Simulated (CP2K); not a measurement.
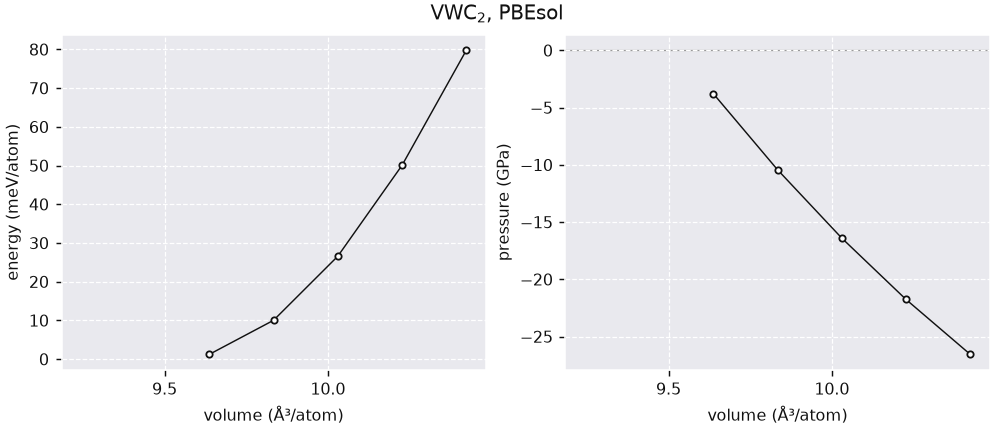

The picture above shows the energy and pressure against volume for VWC₂, space group R-3m (No. 166).

Cell as given: a = 5.236 Å, b = 5.236 Å, c = 5.236 Å, α = 33.69°, β = 33.69°, γ = 33.69°; 4 atoms.

Method: DFT in Gaussian orbitals with a plane-wave density, collinear spins; energies at scaled volumes of the given cell, shape and fractions fixed, counted from the fit's minimum, third-order Birch-Murnaghan fit (CP2K 2026.2). Level: PBEsol, collinear spin.

- k mesh: 10×10×10
- occupations: Fermi–Dirac
- smearing width: 0.05 eV
- potentials: GTH PBE with UZH TZVP basis (short range sets on d metals)
- density cutoff: 6123 eV
- program settings: ngrids 4, basis sets W TZVP-MOLOPT-SR-GTH-q14, basis sets V TZVP-MOLOPT-PBE-GTH-q13, basis sets C TZVP-MOLOPT-PBE-GTH-q4, cutoff ry 450 Ry

The points at volume 9.24 Å³/atom and 9.44 Å³/atom are left out of the plot. What values does the calculation give there?

```csv
volume (Å³/atom),energy (meV/atom),pressure (GPa)
9.24,10.50,11.90
9.44,1.06,3.64
```

Keep in mind: shape and atomic fractions are frozen while scaling, which makes layered, chain and framework solids too stiff.

Cost: the PBEsol equation of state behind this (4 atoms in its input) took 29 min of wall time on 3 threads of Arm Neoverse V2. The host was shared with other jobs.
